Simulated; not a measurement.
**Energy of HfS along a strain of the cell**

System: HfS (P-6m2, 2 atoms in the cell).
Method: DFT PBEsol, scalar-relativistic, plane waves, PAW, PAW set soft_1, no spin polarisation.

The 5 runs differ only in the geometry, by a strain of the cell at fixed fractional positions. Against run 3, the strain is εzz = η. The structure derives from a Materials Project entry.

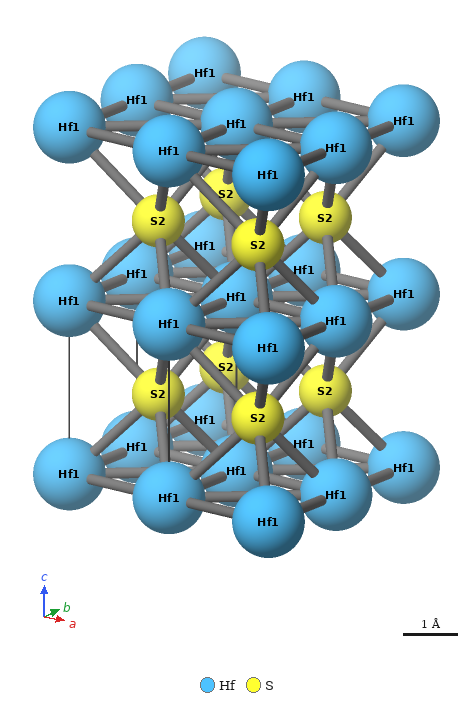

Figure 1. The structure of run 3 (ball-and-stick view of the cell of the calculation, repeated 2 × 2 × 2, seen slightly off an axis; atoms are numbered from 1 in the order of the input).

## Input of run 3
```yaml
crystal:
  lattice:
    - [3.1224, 0.0, 0.0]
    - [-1.5612, 2.7040777208, 0.0]
    - [0.0, 0.0, 3.2727]
  atoms:
    - { symbol: Hf, position: [0.0, 0.0, 0.0] }
    - { symbol: S, position: [0.6666666667, 0.3333333333, 0.5] }
basis:
  ecutwfc: 420
kpoints:
  mp_grid: { grid: [15, 15, 14] }
hamiltonian:
  xc: pbesol
  pseudopotentials: { kind: paw, paw: { folder: soft_1 } }
scf:
  occupations: { method: gaussian, width: 0.15 }
output:
  forces: true
  stress: true
  eigenvalues: true
```

Command:
```bash
dft run input.yaml --threads 1 --pin off --max-ram 2048MiB --backend cpu --events-out ev --progress --plain --runs-dir out
```

Lattice vectors (Å) and fractional positions of run 3:
```
   3.122400    0.000000    0.000000
  -1.561200    2.704078    0.000000
   0.000000    0.000000    3.272700
Hf  0.000000  0.000000  0.000000
S   0.666667  0.333333  0.500000
```

Run 4 differs from it as follows:
```diff
-    - [0.0, 0.0, 3.2727]
+    - [0.0, 0.0, 3.5455]
```

## Results, with one run withheld

| run | strain parameter η (%) | free energy per atom, from the lowest run given (meV) | pressure (GPa) |
| --- | --- | --- | --- |
| 1 | −8.3326 | 640.27 | 83.47 |
| 2 | −4.1648 | 328.60 | 61.94 |
| 3 | 0.0000 | 121.92 | 44.59 |
| 4 | 8.3356 | ? | ? |
| 5 | 16.6682 | 0.00 | 4.37 |

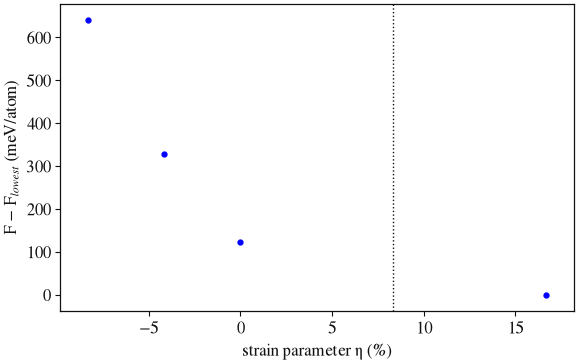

Figure 2. Free energy per atom of the runs given; the dotted line marks run 4.

Fit the runs given and predict run 4.

A quadratic polynomial in the coordinate, fitted to the 4 runs given, misses them by at most 9.12 meV per atom. With x = η − 1.0427, it reads F = 72.81 − 39.314 x + 2.2194 x² (meV per atom). At run 4 it gives −95.86 meV per atom, and the run itself gives −52.88. The fit has its minimum at η = 9.8996 %. So low a polynomial doesn't follow these energies more closely.

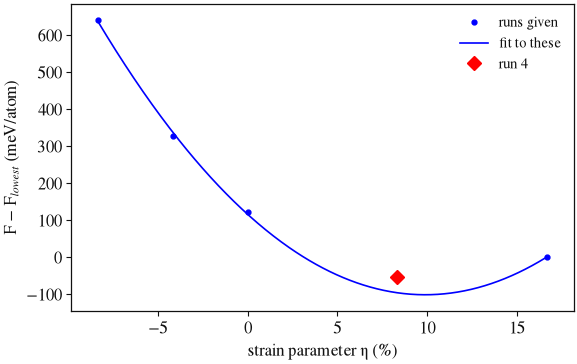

Figure 3. The fit and the withheld run.

## Output, shortened to warnings, some set-up lines, iterations and results (run 4)
```
Warning: [file] the record states the generating functional pbe (its physics header spells it `PBE`), which answers neither for hamiltonian.xc's functional nor for the pbesol family's — results may be inconsistent (PPs are generated against a specific XC)
Warning: [file] the record states the generating functional pbe (its physics header spells it `PBE`), which answers neither for hamiltonian.xc's functional nor for the pbesol family's — results may be inconsistent (PPs are generated against a specific XC)
Basis set: ecut = 420 eV, 563 PW (Γ), exchange–correlation on 48×48×48 points (8 copies of the dense FFT grid, shifted against one another)
Symmetry: 12 space group operations
k-points: 216 of 3150 (time reversal used)
Initial density: superposition of atomic densities (chi_scale 0.1, normalization cell, long waves kept (reshape's long-wave potential 0.00 eV rms))
[...]
SCF iter   1: F=—  HF=-16487.259179 eV  |F-HF|=—  |Δ(HF+E_count)|=         —  Δρ=5.86e-2  dr2=1.92e0  ethr=3.10e-3  ⟨swp⟩=5.6  Hψ=20127  notcnv=0
SCF iter   2: F=—  HF=-16487.018803 eV  |F-HF|=—  |Δ(HF+E_count)|=   2.40e-1  Δρ=4.11e-2  dr2=1.09e0  ethr=3.10e-3  ⟨swp⟩=1.8  Hψ=6470  notcnv=0
SCF iter   3: F=—  HF=-16486.719560 eV  |F-HF|=—  |Δ(HF+E_count)|=   2.99e-1  Δρ=1.21e-2  dr2=8.88e-2  ethr=3.10e-3  ⟨swp⟩=2.3  Hψ=6936  notcnv=0
SCF iter   4: F=—  HF=-16486.677263 eV  |F-HF|=—  |Δ(HF+E_count)|=   4.23e-2  Δρ=7.08e-3  dr2=6.51e-3  ethr=2.77e-4  ⟨swp⟩=2.1  Hψ=10180  notcnv=0
SCF iter   5: F=—  HF=-16486.676599 eV  |F-HF|=—  |Δ(HF+E_count)|=   6.64e-4  Δρ=5.37e-4  dr2=6.27e-5  ethr=2.03e-5  ⟨swp⟩=2.0  Hψ=6730  notcnv=0
SCF iter   6: F=—  HF=-16486.676624 eV  |F-HF|=—  |Δ(HF+E_count)|=   2.48e-5  Δρ=8.48e-5  dr2=5.34e-7  ethr=1.96e-7  ⟨swp⟩=2.2  Hψ=7752  notcnv=0
SCF iter   7: F=—  HF=-16486.676623 eV  |F-HF|=—  |Δ(HF+E_count)|=   6.85e-7  Δρ=1.31e-5  dr2=3.70e-8  ethr=3.13e-10  ⟨swp⟩=8.4  Hψ=26577  notcnv=0
SCF iter   8: F=-16486.676623 eV  HF=-16486.676623 eV  |F-HF|=1.46e-10  |Δ(HF+E_count)|=   2.15e-8  Δρ=1.76e-6  dr2=5.08e-10  ethr=1.16e-10  ⟨swp⟩=5.0  Hψ=17662  notcnv=0
SCF 1 converged in 8 iterations: F = -16486.676623 eV  dr2 = 5.08e-10
SCF converged after 8 iterations
Free energy (F): -16486.676623 eV
Harris-Foulkes:  -16486.676623 eV  (|F-HF|=1.46e-10)
Internal energy: -16486.675593 eV  (E = F + TS)
E sigma→0 (E₀):  -16486.676108 eV
Entropy (-TS):   -0.001031 eV (-0.515 meV/atom)
Fermi energy:    19.745929 eV
--- Per-component energies (eV) ---
  E_band       = 88.808116
  E_kinetic    = 526.569280
  E_local      = -6617.419788  (includes V_loc(G=0)·N_el)
  E_nonlocal   = 100.637528
  E_hartree    = 3248.284881
  E_xc         = -357.764061
  E_vxc        = -344.154960  (∫ρ·V_xc dr)
  E_paw        = -8169.517769  (= ΣΔE_a)
  E_vpaw       = -73.395255  (= ΣTr[D̂ρ^β])
  E_aug_tail   = 0.000083  (compensation charges beyond the density's cutoff)
  E_ewald      = -5218.778751
  E_core_change = 1.313006  (= ΣΔE_core)
  E_smearing   = -0.001031  (= −TS)
  E_closure    = -0.000000  (closes the sum)
  Σ components = -16486.676623   (vs F -16486.676623, Δ=0.00e0)
--- Forces (eV/Å), atoms counted from 1 ---
  atom   1  Hf    -0.00000000     0.00000000     0.00000000
  atom   2  S     -0.00000000     0.00000000     0.00000000
  max |Σ_I F_I| component: 1.94e-16 eV/Å
--- Stress (GPa, compression-positive) ---
       26.449733       0.000000      -0.000000
        0.000000      26.449733       0.000000
       -0.000000       0.000000       6.265944
  P = ⅓ Tr σ = 19.7218 GPa (197.218 kbar)
```

The program warns: the PAW datasets were made with another functional. Spin–orbit coupling is left out, which matters for Hf.

Time and hardware: 5 timed runs behind this (PBEsol single point; inputs of 2 atoms) needed 10 to 11 s of wall time each (median 11 s), on one thread of Arm Neoverse V2. The hosts were shared, so the times are rough. The program was a development build.
